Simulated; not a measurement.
# CuSiO3 (Pmma): magnetic orders compared

Aim: compare the state of CuSiO3 (Pmma) with parallel moments with one other state at the same geometry.

Method: DFT PBE+U (U_eff = 4 eV on Cu 3d), scalar-relativistic, plane waves, PAW.

The runs add the D3(BJ) dispersion term to the functional named.

## Step 1: Starting point

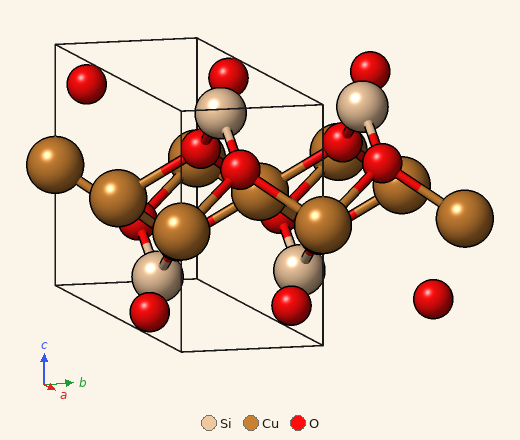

Start, viewed slightly off an axis; silicon light orange, copper orange, oxygen red. 1×2×1 cells are drawn. Atoms on the faces are drawn again on the opposite ones.

Coordinates:

```
CELL_PARAMETERS angstrom
8.62435 0.00000 0.00000
0.00000 2.85157 0.00000
0.00000 0.00000 4.70583
ATOMIC_POSITIONS crystal
Si 0.75000 0.50000 0.90914
Si 0.25000 0.50000 0.09086
Cu 0.50000 0.00000 0.50000
Cu 0.00000 0.00000 0.50000
O 0.59297 0.50000 0.71771
O 0.40703 0.50000 0.28229
O 0.90703 0.50000 0.71771
O 0.09297 0.50000 0.28229
O 0.25000 0.00000 0.90354
O 0.75000 0.00000 0.09646
```

This cell comes from an earlier session at PBE+U (U_eff = 4 eV on Cu 3d): 11.573 Å³/atom at -0.01 GPa, on a 2×6×4 mesh.

## Step 2: Antiferromagnetic, in the cell as typed

File input.yaml:

```yaml
crystal:
  lattice:
    - [8.6243519843, 0.0, 0.0]
    - [0.0, 2.8515712848, 0.0]
    - [0.0, 0.0, 4.7058349814]
  atoms:
    - { symbol: Si, position: [0.75, 0.5, 0.909141979] }
    - { symbol: Si, position: [0.25, 0.5, 0.090858021] }
    - { symbol: Cu, position: [0.5, 0.0, 0.5], spin: 1.0 }
    - { symbol: Cu, position: [0.0, 0.0, 0.5], spin: -1.0 }
    - { symbol: O, position: [0.5929663332, 0.5, 0.7177148729] }
    - { symbol: O, position: [0.4070336668, 0.5, 0.2822851271] }
    - { symbol: O, position: [0.9070336668, 0.5, 0.7177148729] }
    - { symbol: O, position: [0.0929663332, 0.5, 0.2822851271] }
    - { symbol: O, position: [0.25, 0.0, 0.9035360286] }
    - { symbol: O, position: [0.75, 0.0, 0.0964639714] }
basis:
  ecutwfc: 420
  ecutrho_ratio: 4
kpoints:
  mp_grid: { grid: [2, 6, 4] }
hamiltonian:
  xc: pbe
  hubbard: { sites: [{ species: Cu, l: d, u_eff: 4.0 }] }
  dispersion: d3bj
  pseudopotentials: { kind: paw, frozen_core: stored }
scf:
  occupations: { method: gaussian, width: 0.05 }
output:
  forces: true
  stress: true
  eigenvalues: true
  populations: true
  hubbard: { sites: [{ species: Cu, l: d }] }
magnetization:
  spin_polarized: true
```

Command:

```bash
$ dft run input.yaml --threads 4 --pin off --max-ram 10240MiB --backend cpu --events-out ev --progress --plain --runs-dir out
```

Standard output:

```text
Warning: RAYON_NUM_THREADS=4 ignored (pool sized by the plan → 4); use --threads N
Si: projections on atomic orbitals take those of the free atom [Ne] 3s2 3p2, of charge +0.00 (hamiltonian.pseudopotentials.projection_atoms); the dataset's partial waves leave at most 6.1e-8 of an orbital's norm unspanned inside its sphere
Cu: projections on atomic orbitals take those of the free atom [Ne] 3s2 3p6 3d10 4s1, of charge +0.00 (hamiltonian.pseudopotentials.projection_atoms); the dataset's partial waves leave at most 2.0e-6 of an orbital's norm unspanned inside its sphere
O: projections on atomic orbitals take those of the free atom [He] 2s2 2p4, of charge +0.00 (hamiltonian.pseudopotentials.projection_atoms); the dataset's partial waves leave at most 1.9e-8 of an orbital's norm unspanned inside its sphere
Engine: dft, x86_64-unknown-linux-gnu
Pseudopotentials: kind: paw
Pseudopotential: Si, paw, valence charge 4, recommended cutoff 420 eV (normal), Si.paw
Pseudopotential: Cu, paw, valence charge 19, recommended cutoff 420 eV (normal), Cu.paw
Pseudopotential: O, paw, valence charge 6, recommended cutoff 420 eV (normal), O.paw
Functional definition: PBE
  parameter kappa = 0.804
  parameter beta = 0.06672455060314922
  exchange = pbe_x(kappa = kappa, mu = beta*pi^2/3)
  correlation = pbe_c(beta = beta)
Crystal: 10 atoms, lattice volume = 115.730 Å³
Basis set: ecut = 420 eV, 2255 PW (Γ), exchange–correlation on 120×40×64 points (8 copies of the dense FFT grid, shifted against one another)
Bands: 52, of which v1, the nominal top of the filled ones, is band 41 counted from 1 (40 counted from 0)
Symmetry: 4 space group operations
Space group: P2/m (ITA 10), of the structure as read, at distance tolerance 4.9e-5 Å
Magnetic group: BNS 51.296 (UNI 394), of the structure as read, at distance tolerance 4.9e-5 Å
k-points: 24 of 48
Non-local potential: Si, projectors of the file, l = 0: 2, l = 1: 2, l = 2: 2
Non-local potential: Cu, projectors of the file, l = 0: 3, l = 1: 2, l = 2: 3, l = 3: 1
Non-local potential: O, projectors of the file, l = 0: 2, l = 1: 2, l = 2: 1
PAW form: soft (Blöchl's): semilocal exchange-correlation on the pseudo side does not see the compensation charge
PAW one-centre angular grid: Si, 110 points (default); XC on 64 Gauss nodes
PAW one-centre angular grid: Cu, 590 points (default); XC on 64 Gauss nodes
PAW one-centre angular grid: O, 110 points (default); XC on 64 Gauss nodes
Initial density: superposition of atomic densities (chi_scale 0.1, normalization cell, long waves kept (reshape's long-wave potential 0.16 eV rms))
Starting moments: Σ|m| = 2 μB on 2 of 10 sites
Starting magnetic order: altermagnet, d-wave, planar spin-momentum locking; spin-degenerate planes through Γ normal to [0 0 1], [1 0 0] of the run's lattice
Initial wavefunctions: pseudopotential atomic-orbital guess
Functional: x = pbe(κ = 0.804, μ = 0.2195149727645171), c = pbe(β = 0.06672455060314922)
SCF iter   1: F=—  HF=-17932.817301 eV  |F-HF|=—  |Δ(HF+E_count)|=         —  Δρ=8.43e-2 (↑8.43e-2 ↓8.43e-2)  dr2=1.72e1  dr2_m=3.32e0  M=0.000 μB ∫|m|=0.558 μB  β_m=0.30  ethr=3.10e-3  ⟨swp⟩=5.8  Hψ=10058  notcnv=0  defer=40
preconditioner: auto → Kerker (q_TF=auto, 2.576 Å⁻¹)  [metal: Δε(μ)=0.022 eV  Ē_g=15.219 eV  σ=0.050 eV  W_gap=0.25  n_scr=26 (ndim 8)  ℏωp=28.0 eV  f_vac=0.018  D(μ)=7.34/eV (n_scr^D=78)]
spin=Collinear: Kerker preconditioning applied to the charge; magnetization (m = ρ↑ − ρ↓) channel mixes plain (no charge-response kernel on spin).
SCF iter   2: F=—  HF=-17930.197413 eV  |F-HF|=—  |Δ(HF+E_count)|=    2.62e0  Δρ=3.79e-2 (↑3.79e-2 ↓3.79e-2)  dr2=4.46e0  dr2_m=6.42e-1  M=-0.000 μB ∫|m|=1.257 μB  β_m=0.30  ethr=3.10e-3  ⟨swp⟩=2.9  Hψ=5358  notcnv=0  defer=204
preconditioner: auto → Resta (q_TF=auto, 2.576 Å⁻¹)  ε∞=4.7  [insulator: Δε(μ)=0.106 eV  Ē_g=14.605 eV  σ=0.050 eV  W_gap=0.86  n_scr=26 (ndim 8)  ℏωp=28.0 eV  f_vac=0.019  D(μ)=2.32/eV (n_scr^D=10)  ε∞_Penn≈4.7]
spin=Collinear: Resta preconditioning applied to the charge; magnetization (m = ρ↑ − ρ↓) channel mixes plain (no charge-response kernel on spin).
SCF iter   3: F=—  HF=-17929.619276 eV  |F-HF|=—  |Δ(HF+E_count)|=   5.78e-1  Δρ=2.29e-2 (↑2.29e-2 ↓2.28e-2)  dr2=1.54e0  dr2_m=2.39e-1  M=0.001 μB ∫|m|=1.368 μB  β_m=0.30  ethr=3.10e-3  ⟨swp⟩=3.2  Hψ=4724  notcnv=0  defer=184
SCF iter   4: F=—  HF=-17929.719625 eV  |F-HF|=—  |Δ(HF+E_count)|=   1.00e-1  Δρ=1.93e-2 (↑1.93e-2 ↓1.91e-2)  dr2=4.05e-1  dr2_m=1.99e-1  M=-0.000 μB ∫|m|=1.983 μB  β_m=1.00  ethr=1.88e-3  ⟨swp⟩=3.0  Hψ=4164  notcnv=0  defer=184
SCF iter   5: F=—  HF=-17930.086075 eV  |F-HF|=—  |Δ(HF+E_count)|=   3.66e-1  Δρ=6.61e-3 (↑6.39e-3 ↓6.61e-3)  dr2=1.07e-1  dr2_m=1.20e-2  M=0.000 μB ∫|m|=2.069 μB  β_m=1.00  ethr=4.94e-4  ⟨swp⟩=3.3  Hψ=5443  notcnv=0  defer=170
SCF iter   6: F=—  HF=-17930.263775 eV  |F-HF|=—  |Δ(HF+E_count)|=   1.78e-1  Δρ=6.69e-3 (↑6.69e-3 ↓6.58e-3)  dr2=1.51e-1  dr2_m=6.61e-3  M=0.000 μB ∫|m|=2.092 μB  β_m=0.30  ethr=1.31e-4  ⟨swp⟩=2.0  Hψ=2671  notcnv=0  defer=170
Mixer restart at iter 6: flushing history
spin-set hold released at iteration 6 (site moments contracting): the magnetisation degrees of freedom join the quasi-Newton model from the next iteration; the mixer history was flushed
SCF iter   7: F=—  HF=-17930.372622 eV  |F-HF|=—  |Δ(HF+E_count)|=   1.09e-1  Δρ=4.73e-3 (↑4.73e-3 ↓4.70e-3)  dr2=7.28e-2  dr2_m=6.44e-3  M=0.000 μB ∫|m|=2.096 μB  β_m=0.65  ethr=1.31e-4  ⟨swp⟩=2.3  Hψ=3408  notcnv=0  defer=166
SCF iter   8: F=—  HF=-17930.513924 eV  |F-HF|=—  |Δ(HF+E_count)|=   1.41e-1  Δρ=4.41e-3 (↑4.41e-3 ↓4.14e-3)  dr2=4.51e-2  dr2_m=5.81e-3  M=0.000 μB ∫|m|=2.109 μB  β_m=0.55  ethr=8.87e-5  ⟨swp⟩=2.4  Hψ=5052  notcnv=0  defer=174
SCF iter   9: F=—  HF=-17930.500357 eV  |F-HF|=—  |Δ(HF+E_count)|=   1.36e-2  Δρ=1.19e-3 (↑1.18e-3 ↓1.19e-3)  dr2=1.64e-3  dr2_m=4.23e-4  M=0.000 μB ∫|m|=2.104 μB  β_m=0.67  ethr=5.50e-5  ⟨swp⟩=2.1  Hψ=4734  notcnv=0  defer=174
SCF iter  10: F=—  HF=-17930.502034 eV  |F-HF|=—  |Δ(HF+E_count)|=   1.68e-3  Δρ=3.71e-4 (↑3.71e-4 ↓3.71e-4)  dr2=2.92e-4  dr2_m=8.50e-6  M=0.000 μB ∫|m|=2.102 μB  β_m=0.75  ethr=2.00e-6  ⟨swp⟩=2.0  Hψ=4540  notcnv=0  defer=174
SCF iter  11: F=—  HF=-17930.502107 eV  |F-HF|=—  |Δ(HF+E_count)|=   7.36e-5  Δρ=1.58e-4 (↑1.58e-4 ↓1.56e-4)  dr2=6.64e-5  dr2_m=3.97e-7  M=0.000 μB ∫|m|=2.101 μB  β_m=0.80  ethr=3.56e-7  ⟨swp⟩=2.0  Hψ=3866  notcnv=0  defer=174
SCF iter  12: F=—  HF=-17930.502117 eV  |F-HF|=—  |Δ(HF+E_count)|=   9.71e-6  Δρ=4.35e-5 (↑4.35e-5 ↓3.88e-5)  dr2=5.92e-6  dr2_m=3.82e-7  M=0.000 μB ∫|m|=2.101 μB  β_m=0.79  ethr=8.09e-8  ⟨swp⟩=2.0  Hψ=3879  notcnv=0  defer=174
SCF iter  13: F=—  HF=-17930.502120 eV  |F-HF|=—  |Δ(HF+E_count)|=   3.05e-6  Δρ=2.45e-5 (↑1.80e-5 ↓2.45e-5)  dr2=1.13e-6  dr2_m=8.71e-8  M=0.000 μB ∫|m|=2.101 μB  β_m=0.89  ethr=7.22e-9  ⟨swp⟩=2.0  Hψ=3680  notcnv=0  defer=174
SCF iter  14: F=—  HF=-17930.502121 eV  |F-HF|=—  |Δ(HF+E_count)|=   1.03e-6  Δρ=2.36e-5 (↑2.36e-5 ↓1.98e-5)  dr2=1.25e-6  dr2_m=5.13e-8  M=0.000 μB ∫|m|=2.101 μB  β_m=0.75  ethr=1.38e-9  ⟨swp⟩=2.0  Hψ=4266  notcnv=0  defer=174
SCF iter  15: F=—  HF=-17930.502121 eV  |F-HF|=—  |Δ(HF+E_count)|=   2.20e-7  Δρ=1.09e-5 (↑1.09e-5 ↓7.57e-6)  dr2=2.06e-7  dr2_m=1.31e-8  M=0.000 μB ∫|m|=2.101 μB  β_m=0.64  ethr=1.38e-9  ⟨swp⟩=2.0  Hψ=4290  notcnv=0  defer=174
iter 16 did not close the SCF: its close was put off for a magnetic moment that had not settled (scf_convergence_deferred on its scf_iter line)
SCF iter  16: F=-17930.502121 eV  HF=-17930.502121 eV  |F-HF|=1.35e-8  |Δ(HF+E_count)|=   2.74e-8  Δρ=4.59e-6 (↑4.46e-6 ↓4.59e-6)  dr2=3.94e-8  dr2_m=8.85e-9  M=0.000 μB ∫|m|=2.101 μB  β_m=0.74  ethr=1.22e-10  ⟨swp⟩=11.9  Hψ=11373  notcnv=0
SCF iter  17: F=-17930.502121 eV  HF=-17930.502121 eV  |F-HF|=5.03e-8  |Δ(HF+E_count)|=   2.17e-8  Δρ=4.31e-6 (↑4.31e-6 ↓4.09e-6)  dr2=3.95e-8  dr2_m=9.96e-10  M=0.000 μB ∫|m|=2.101 μB  ethr=4.80e-11  ⟨swp⟩=2.0  Hψ=7744  notcnv=0
SCF 1 converged in 17 iterations: F = -17930.502121 eV  dr2 = 3.95e-8
SCF converged after 17 iterations
Magnetization: 0.0000 μB (41.0000 up, 41.0000 down)
Absolute magnetization: 2.0725 μB (∫|ρ↑−ρ↓|, with the PAW one-centre terms)
Spin contamination: 0.9971 ħ² per cell (⟨S²⟩ above its minimum at these occupations)
Per-site moments (μB) at R_I (Å): [(8.581651949943996e-9, 0.6709499751601954), (8.58165195234283e-9, 0.6709499751601955), (0.6848125194266361, 0.796175130898676), (-0.6848138628881912, 0.796175130898676), (0.11365839260216595, 0.6709499751601958), (0.11365839260216594, 0.6709499751601956), (-0.11365795511971934, 0.6709499751601954), (-0.11365795511971924, 0.6709499751601955), (5.170916020285229e-8, 0.6914659387372687), (5.1709160312307183e-8, 0.6914659387372686)]
Free energy (F): -17930.502121 eV
Harris-Foulkes:  -17930.502121 eV  (|F-HF|=5.03e-8)
Internal energy: -17930.502121 eV  (E = F + TS)
E sigma→0 (E₀):  -17930.502121 eV
Fermi energy:    7.361297 eV
--- Per-component energies (eV) ---
  E_band       = -1173.333834
  E_kinetic    = 1743.618080
  E_local      = -14171.675528  (includes V_loc(G=0)·N_el)
  E_nonlocal   = 1113.984620
  E_hartree    = 6088.826021
  E_xc         = -731.857698
  E_vxc        = -889.175940  (∫ρ·V_xc dr)
  E_hubbard    = 1.132674  (on-site DFT+U / exact-exchange correction)
  E_vhub       = -34.922334  (the Hubbard potential's part of the band-sum identity)
  E_paw        = -5296.637993  (= ΣΔE_a)
  E_vpaw       = -1112.853953  (= ΣTr[D̂ρ^β])
  E_aug_tail   = 0.015874  (compensation charges beyond the density's cutoff)
  E_ewald      = -6676.005457
  E_disp       = -1.902714  (pairwise vdW)
  E_smearing   = -0.000000  (= −TS)
  E_closure    = -0.000000  (closes the sum)
  Σ components = -17930.502121   (vs F -17930.502121, Δ=0.00e0)
--- Forces (eV/Å), atoms counted from 1 ---
  atom   1  Si     0.00000623     0.00000000     0.00512491
  atom   2  Si    -0.00000623     0.00000000    -0.00512491
  atom   3  Cu     0.00000000     0.00000000     0.00000000
  atom   4  Cu     0.00000000     0.00000000     0.00000000
  atom   5  O      0.00420985     0.00000000    -0.00554364
  atom   6  O     -0.00420985     0.00000000     0.00554364
  atom   7  O     -0.00421508     0.00000000    -0.00554211
  atom   8  O      0.00421508     0.00000000     0.00554211
  atom   9  O      0.00000016     0.00000000    -0.00088325
  atom  10  O     -0.00000016     0.00000000     0.00088325
  max |Σ_I F_I| component: 8.67e-19 eV/Å
--- Stress (GPa, compression-positive) ---
       -0.018663       0.000000       0.000011
        0.000000      -0.020227       0.000000
        0.000012       0.000000      -0.023582
  P = ⅓ Tr σ = -0.0208 GPa (-0.208 kbar)
--- Band table (eV; the first three rows and the last of 48) ---
[... 4 lines left out ...]
Occupation matrices written to <dir>
--- Löwdin populations: 10 sites ---
  site symbol       q [e]    m [muB]
     0     Si      2.3178     0.0000
     1     Si      2.3178     0.0000
     2     Cu     17.7947     0.6238
     3     Cu     17.7947    -0.6238
     4      O      6.8865     0.1658
     5      O      6.8865     0.1658
     6      O      6.8865    -0.1658
     7      O      6.8865    -0.1658
     8      O      6.7787     0.0000
     9      O      6.7787     0.0000
  spilling = 0.008189 (of n_electrons = 82.000000)
--- Occupation matrices: 2 shells (run DFT+U table (all-electron-ortho-atomic); ε = 5.14e-3) ---
  Cu2 d_3D: site group C2h (2/m)
  Cu2 d_3D up     Tr n = 4.9680  λ = 0.985 0.991 0.997 0.997 0.998  [xz 0.59 Ag(1.00) | yz 0.67 Bg(1.00) | 3× z2 0.33 Ag(0.67)]
  Cu2 d_3D dn     Tr n = 4.3289  λ = 0.352 0.983 0.997 0.998 0.998  [yz 0.60 Bg(1.00) | xz 0.59 Ag(1.00) | 3× z2 0.33 Ag(0.67)]
  Cu3 d_3D: site group C2h (2/m)
  Cu3 d_3D up     Tr n = 4.3289  λ = 0.352 0.983 0.997 0.998 0.998  [yz 0.60 Bg(1.00) | xz 0.59 Ag(1.00) | 3× z2 0.33 Ag(0.67)]
  Cu3 d_3D dn     Tr n = 4.9680  λ = 0.985 0.991 0.997 0.997 0.998  [xz 0.59 Ag(1.00) | yz 0.67 Bg(1.00) | 3× z2 0.33 Ag(0.67)]
  Tr n, λ and their labels are of the run-group-symmetrised matrices; stabiliser: 8 of 16 elements of G0×{1,Θ} (closed), max defect 1.6e-6 at τ = 1.1e-3
```

Wall time 12 s (4 threads of Intel Xeon Platinum 8375C at 2.90GHz (Ice Lake), shared host); peak memory 0.73 GiB.

In short: volume 11.573 Å³/atom, pressure -0.02 GPa, gap on the mesh 1.60 eV, moments in the atoms' spheres Cu 0.68, -0.68; O 0.11, -0.11 μB.

In this order, neighbours among magnetic atoms: 2 of 2 parallel, 2 of 4 parallel (shell by shell, nearest first).

## Step 3: The orders side by side

```csv
order,above the lowest (meV/atom),largest moment (μB),pressure (GPa),gap on the mesh (eV),order kept
ferromagnetic,0.4,0.69,0.0,1.38,yes
"antiferromagnetic, in the cell as typed",0.0,0.69,0.0,1.60,yes
```

The first row is the run of the earlier session that started with parallel moments (-1793.0498 eV/atom).

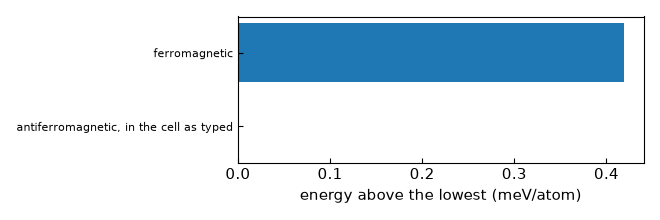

Energy of each order.

The work goes on in this order: antiferromagnetic, in the cell as typed, the lowest.

[end of part 1 of 2]
